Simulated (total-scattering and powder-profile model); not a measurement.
# Peak width and particle size: SrCd₁₁

SrCd₁₁, tetragonal, space group I4₁/amd (No. 141), with a = 12.013 Å and c = 7.705 Å (computed by DFT). The scattering of X-rays by spheres cut from this crystal, 1, 2 and 2.4 nm across, was summed over all pairs of atoms (Debye's formula). The particles keep the crystal's positions; real surfaces would relax.

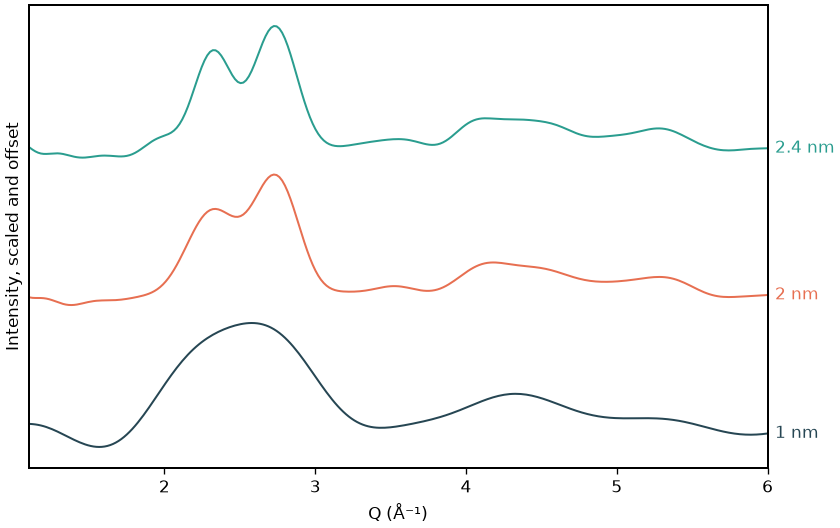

The strongest peak of the largest particle stands at 2.73 Å⁻¹. Its width at half height, counted from the valleys beside it, shrinks from 0.35 Å⁻¹ at 2 nm to 0.29 Å⁻¹ at 2.4 nm. A sphere of diameter D gives peaks about 7/D wide, 0.29 Å⁻¹ for 2.4 nm. The smallest particle has only 21 atoms, the largest 309. With so few, the lines of the crystal become broad humps. The structure is taken as given: this run doesn't tell whether it is the form that the compound takes at room conditions.

Measured cost of a run of the study that this comes from (pymatgen, X-ray powder pattern, SrCd11): 1.4 s on 1 thread of Arm Neoverse V2, shared host.
